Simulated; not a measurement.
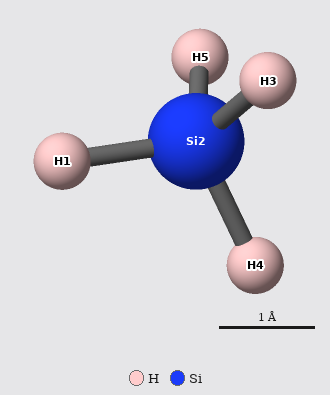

**Figure 1.** The structure as given in the input (ball-and-stick view, seen at a tilt; atoms are numbered from 1 in the order of the input). Bond lengths as drawn: H–Si 1.48 to 1.49 Å.

**Geometry relaxation, with input and output: SiH₄**

System: SiH₄.
Method: RKS PBE0-D4/def2-TZVP.

Figures and captions count atoms from 1; the log counts them from 0 in places.

**Input file**
```yaml
crystal:
  periodic: [false, false, false]
  atoms:
    - {symbol: H, position_ang: [-0.821269, 2.042371, -0.693129]}
    - {symbol: Si, position_ang: [0.383678, 2.316791, -1.514991]}
    - {symbol: H, position_ang: [1.537417, 2.609913, -0.627077]}
    - {symbol: H, position_ang: [0.695036, 1.134743, -2.357452]}
    - {symbol: H, position_ang: [0.130516, 3.491239, -2.389500]}
basis:
  gaussian: {orbitals: def2-TZVP}
hamiltonian: {xc: pbe0, dispersion: d4}
relax: {f_tol: 0.005, max_steps: 200}
```

Launched with:
```bash
dft run in.yaml --threads 8 --pin off --events-out ev --progress --plain --max-ram 19148MiB
```

**Log**
```
Functional definition: PBE0
  name "PBE0"
  cite "Adamo & Barone, J. Chem. Phys. 110, 6158 (1999) doi:10.1063/1.478522"
  cite "Perdew, Burke & Ernzerhof, Phys. Rev. Lett. 77, 3865 (1996) doi:10.1103/PhysRevLett.77.3865"
  parent pbe
  parameter a = 0.25
  parameter kappa = 0.804
  parameter beta = 0.06672455060314922
  exchange = (1 - a)*pbe_x(kappa = kappa, mu = beta*pi^2/3) + a*exact_x
  correlation = pbe_c(beta = beta)
444 factors; their error is unknown
mean field evaluation 1: about -7938.7879 eV, gradient 8.5e0 eV
mean field evaluation 2: about -7939.0063 eV, gradient 3.9e0 eV
mean field evaluation 4: about -7939.0510 eV, gradient 8.0e-2 eV
mean field evaluation 8: about -7939.0853 eV, gradient 4.3e-4 eV
mean field -7939.08529183 eV, -291.7560031695 hartree, gradient 8.0e-5 eV, S^2 0.000000; 0 other end points of the search recorded, 0 dependent functions left out
the calculation of the forces begins
reference -7939.08531813 eV, -291.7560041360 hartree; 9, 9 occupied and 52, 52 virtual orbitals, 444 factors
relax step   1: F+E_penalty+E_count = -7939.11987359 eV  Δ(F+E_penalty+E_count) = +0.000e0 eV  max|allowed force component| = 4.623e-2 eV/Å  Δτ_max = 0.0000 Å  (17 SCF iters, accepted)
these checks for a lower state are left out or cut short: starts, cluster_reference, orbital_swaps, neighbouring_geometries, increment
444 factors; their error is unknown
mean field evaluation 16: about -7939.0854 eV, gradient 2.1e-5 eV
mean field -7939.08539382 eV, -291.7560069175 hartree, gradient 2.1e-5 eV, S^2 0.000000; 0 other end points of the search recorded, 0 dependent functions left out
the calculation of the forces begins
reference -7939.08542012 eV, -291.7560078840 hartree; 9, 9 occupied and 52, 52 virtual orbitals, 444 factors
relax step   2: F+E_penalty+E_count = -7939.11997533 eV  Δ(F+E_penalty+E_count) = -1.017e-4 eV  max|allowed force component| = 6.262e-3 eV/Å  Δτ_max = 0.0034 Å  (17 SCF iters, accepted)
these checks for a lower state are left out or cut short: starts, cluster_reference, orbital_swaps, neighbouring_geometries, increment
444 factors; their error is unknown
mean field -7939.08539955 eV, -291.7560071280 hartree, gradient 3.4e-5 eV, S^2 0.000000; 0 other end points of the search recorded, 0 dependent functions left out
the calculation of the forces begins
reference -7939.08542585 eV, -291.7560080945 hartree; 9, 9 occupied and 52, 52 virtual orbitals, 444 factors
relax step   3: F+E_penalty+E_count = -7939.11998068 eV  Δ(F+E_penalty+E_count) = -5.346e-6 eV  max|allowed force component| = 2.913e-3 eV/Å  Δτ_max = 0.0010 Å  (14 SCF iters, accepted)
444 factors; their error is unknown
mean field evaluation 32: about -7939.0854 eV, gradient 2.9e-5 eV
```

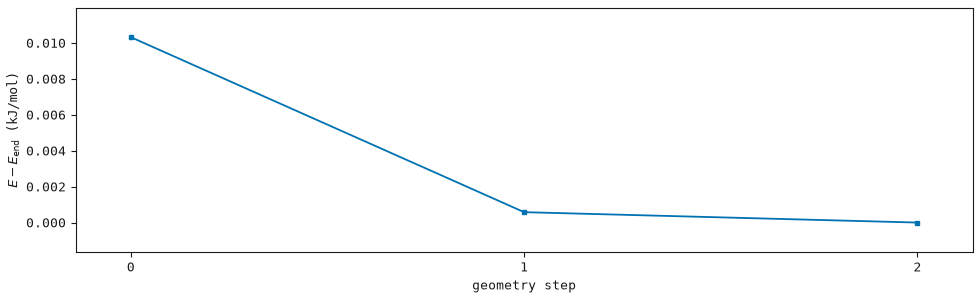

**Figure 2.** Progress of the relaxation, step by step (the first geometry is step 0 here and step 1 in the log). After 2 geometry steps the energy has fallen by 0.01 kJ/mol. Largest force component: 0.046 eV/Å at the start, 0.0029 eV/Å at the end. The atoms keep their places after the best rigid fit (all moves are under 0.005 Å).

```
mean field -7939.08539955 eV, -291.7560071280 hartree, gradient 3.4e-5 eV, S^2 0.000000; 1 other end points of the search recorded, 0 dependent functions left out
the calculation of the forces begins
reference -7939.08542585 eV, -291.7560080945 hartree; 9, 9 occupied and 52, 52 virtual orbitals, 444 factors
Total energy: -7939.12000698 eV, -291.7572789276 hartree
Atom 0 at    -0.819366     2.041996    -0.693973 Å, force    -0.002913    -0.000642     0.001977 eV/Å
Atom 1 at     0.385079     2.319018    -1.516434 Å, force     0.000008    -0.000048     0.000022 eV/Å
Atom 2 at     1.536843     2.608175    -0.625529 Å, force     0.002721     0.000721     0.002062 eV/Å
Atom 3 at     0.694122     1.134355    -2.356045 Å, force     0.000752    -0.002783    -0.002019 eV/Å
Atom 4 at     0.128701     3.491512    -2.390169 Å, force    -0.000568     0.002752    -0.002042 eV/Å
Dipole moment:     0.000003     0.000007    -0.000004 e Å
```

**Trajectory as extended XYZ (Å, eV, eV/Å), 3 frames, from step=1 to step=3**
```
5
Properties=species:S:1:pos:R:3:forces:R:3 step=1 energy=-7939.11987
H    -0.8213    2.0424   -0.6931   -0.0040  -0.0079   0.0054
Si    0.3837    2.3168   -1.5150    0.0243   0.0462  -0.0289
H     1.5374    2.6099   -0.6271   -0.0083  -0.0117   0.0060
H     0.6950    1.1347   -2.3575   -0.0056  -0.0087   0.0062
H     0.1305    3.4912   -2.3895   -0.0064  -0.0179   0.0113
5
Properties=species:S:1:pos:R:3:forces:R:3 step=2 energy=-7939.11997
H    -0.8189    2.0418   -0.6941   -0.0049   0.0003   0.0028
Si    0.3853    2.3193   -1.5166    0.0007   0.0038  -0.0021
H     1.5370    2.6078   -0.6249   -0.0010   0.0018  -0.0034
H     0.6939    1.1340   -2.3558    0.0016   0.0003  -0.0024
H     0.1281    3.4921   -2.3907    0.0036  -0.0063   0.0051
5
Properties=species:S:1:pos:R:3:forces:R:3 step=3 energy=-7939.11998
H    -0.8194    2.0420   -0.6940   -0.0029  -0.0006   0.0020
Si    0.3851    2.3190   -1.5164    0.0000   0.0000   0.0000
H     1.5368    2.6082   -0.6255    0.0027   0.0007   0.0021
H     0.6941    1.1344   -2.3560    0.0008  -0.0028  -0.0020
H     0.1287    3.4915   -2.3902   -0.0006   0.0028  -0.0020
```

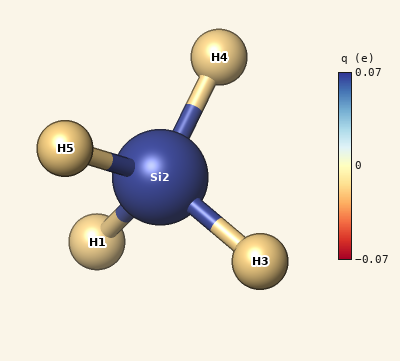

**Figure 3.** Mulliken charges, as the colour of each atom (ball-and-stick view, seen at a tilt; atoms are numbered from 1 in the order of the input; Mulliken charges depend strongly on the basis). By element: H −0.02 and Si +0.07 e.

**Summary**

```csv
quantity,value
outcome,converged
total energy,−7939.1200 eV
mean-field energy,−7939.0854 eV
dispersion energy,−0.0346 eV
SCF solution under orbital rotations,stable
largest force (length of the vector) at the end,0.004 eV/Å
dipole moment,0.00 D
hardware,"8 threads of Intel Xeon @ 2.50GHz, 54 GiB of memory available, shared host"
wall time,0.85 s (CPU time 3.8 s)
peak memory,0.54 GiB
```
